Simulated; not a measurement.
# BPO₄: crystal structure

BPO₄, trigonal, space group P3₁21 (No. 152), with a = 4.431 Å and c = 9.865 Å. This is the relaxed structure, by LDA.

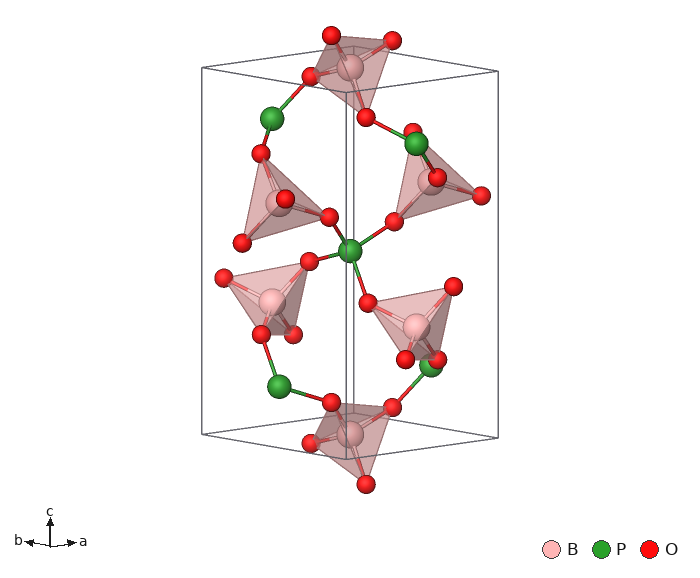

The B atoms sit inside the shaded polyhedra. Thin lines mark the conventional cell. Atoms beyond the cell are drawn where they complete the neighbours of those inside.

Around each B lie four O, at the corners of a tetrahedron, 1.45–1.46 Å away. Around each P lie four O, at the corners of a tetrahedron, 1.52–1.53 Å away. No two BO₄ tetrahedra have an atom in common. No two PO₄ tetrahedra have an atom in common. Each O is bound to one B and one P. The bonds link all atoms into one three-dimensional net.

The conventional cell holds 3 formula units in 167.8 Å³, which makes a density of 3.14 g/cm³.

The run (cell relaxation, LDA, BPO4, 18 atoms, k-mesh 6×6×2, cutoff 420 eV) took 32 s on 8 threads of Arm Neoverse V1, shared host.
